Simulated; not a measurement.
Cu₃Sn

Input

```
crystal:
  lattice:
    - [4.32, 0.0, 0.0]
    - [0.0, 5.49, 0.0]
    - [0.0, 0.0, 4.74]
  atoms:
    - { symbol: Cu, position: [0.5, 0.0, 0.333] }
    - { symbol: Cu, position: [0.0, 0.5, 0.667] }
    - { symbol: Cu, position: [0.0, 0.25, 0.167] }
    - { symbol: Cu, position: [0.0, 0.75, 0.167] }
    - { symbol: Cu, position: [0.5, 0.75, 0.833] }
    - { symbol: Cu, position: [0.5, 0.25, 0.833] }
    - { symbol: Sn, position: [0.0, 0.0, 0.667] }
    - { symbol: Sn, position: [0.5, 0.5, 0.333] }
scf:
  occupations: { method: gaussian, width: 0.1 }
output:
  forces: true
  stress: true
  eigenvalues: true
  write_density: true
  write_potential: true
  elf: true
  volumetric_format: npy
kpoints:
  mp_grid: { grid: [12, 10, 10] }
hamiltonian:
  xc: pbesol
  pseudopotentials: { kind: paw, paw: { folder: soft_1 } }
relax:
  f_tol: 0.003
  max_steps: 60
  cell: { stress_tol: 0.02 }
```

Command:

```sh
dft run input.yaml --threads 8 --pin off --max-ram 16384MiB --backend cpu --events-out ev --progress --plain --runs-dir out
```

Below, planes, directions and counts refer to the conventional cell (a = 4.26 Å, b = 5.43 Å, c = 4.78 Å, α = 90.00°, β = 90.00°, γ = 90.00°).

The fields are those of the relaxed geometry.

Space group Pmmn; computed without spin polarisation; PAW files of the earlier set (soft_1).

Theory: DFT PBEsol, scalar-relativistic, plane waves, PAW.

### What can the converged valence pseudo-density and electron localisation function tell about the bonding?

Cu–Sn (2.73 Å): ρ at the midpoint is about 0.27 e/Å³; the ELF is about 0.35 at the midpoint.

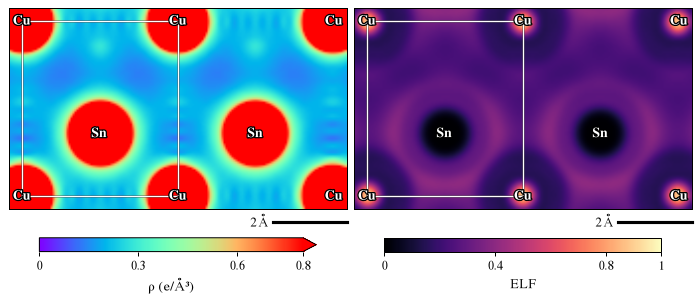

Computed valence pseudo-density and electron localisation function on the (010) plane of the conventional cell, in this order. 

Timing: the PBEsol cell relaxation behind this (8 atoms in its input) took 2.5 min (wall time) on 8 threads of Intel Xeon Platinum 8259CL (Skylake/Cascade Lake), with a peak memory of 2.1 GiB. The host was shared, and the program was a development build.
